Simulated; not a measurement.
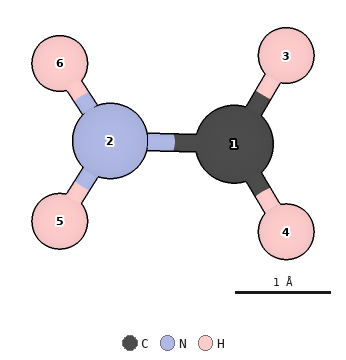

The structure (ball-and-stick view, seen on its broad side; atoms are numbered from 1 in the order of the input).

## CH$_{4}$N: single-point calculation

CH$_{4}$N, multiplicity 2, computed with UKS wB97X-V/def2-TZVPP.

The geometry comes from this level: PBE0-D4/def2-TZVP.

Input
```yaml
crystal:
  periodic: [false, false, false]
  atoms:
    - {symbol: C, position_ang: [0.591970, 0.232666, -0.902021]}
    - {symbol: N, position_ang: [1.168585, 0.960330, 0.126959]}
    - {symbol: H, position_ang: [0.008710, 0.786859, -1.624797]}
    - {symbol: H, position_ang: [1.121059, -0.651367, -1.231069]}
    - {symbol: H, position_ang: [1.595543, 0.413610, 0.858218]}
    - {symbol: H, position_ang: [0.599580, 1.700969, 0.505948]}
basis:
  gaussian: {orbitals: def2-TZVPP}
magnetization: {spin_polarized: true, initial_magnetization: 1}
hamiltonian: {xc: {name: wB97X-V}}
```

Run on 4 threads of Arm Neoverse N1, 23 GiB of memory available, shared host.

Run as:
```bash
dft run in.yaml --threads 4 --pin off --events-out ev --progress --plain --max-ram 9574MiB
```

Log
```
Functional definition: wB97X-V
  name "wB97X-V"
  cite "Mardirossian & Head-Gordon, Phys. Chem. Chem. Phys. 16, 9904 (2014) doi:10.1039/C3CP54374A"
  cite "Becke, J. Chem. Phys. 107, 8554 (1997) doi:10.1063/1.475007"
  cite "Vydrov & Van Voorhis, J. Chem. Phys. 133, 244103 (2010) doi:10.1063/1.3521275"
  parameter omega = 0.3/bohr
  parameter cx = 0.167
  parameter cx1 = 0.603
  parameter cx2 = 1.194
  parameter css0 = 0.556
  parameter css1 = -0.257
  parameter cos0 = 1.219
  parameter cos1 = -1.850
  parameter b = 6.0
  parameter c = 0.01
  exchange = spin_sum(e_x_unif_sr(omega)*poly(b97_u_x, 1 - cx, cx1, cx2)) + cx*exact_x_sr(omega) + exact_x_lr(omega)
  correlation = spin_sum(e_c_pw_same_spin*poly(b97_u_same, css0, css1))
      + integral(e_c_pw_opposite_spin*poly(b97_u_opposite, cos0, cos1)) + vv10(b, c)
571 factors; their error is unknown
153 factors; integrals over basis functions are off by at most 1.3e-5 eV
mean field evaluation 1: about -2587.9867 eV, gradient 2.6e1 eV
mean field evaluation 2: about -2589.0881 eV, gradient 2.1e1 eV
mean field evaluation 4: about -2590.7255 eV, gradient 8.8e-1 eV
mean field evaluation 8: about -2590.7316 eV, gradient 2.4e-1 eV
mean field evaluation 16: about -2590.7319 eV, gradient 4.1e-5 eV
mean field -2590.73186194 eV, -95.2076398652 hartree, gradient 4.1e-5 eV, S^2 0.753681; 0 other end points of the search recorded, 0 dependent functions left out
reference -2590.73186089 eV, -95.2076398264 hartree; 9, 8 occupied and 109, 110 virtual orbitals, 571 factors
Total energy: -2590.73186089 eV, -95.2076398264 hartree
```

Summary

- outcome: converged
- total energy: −2590.7319 eV
- ⟨S²⟩: 0.754
- SCF solution under orbital rotations: stable
- wall time: 3.5 s (CPU time 13 s)
- peak memory: 0.42 GiB
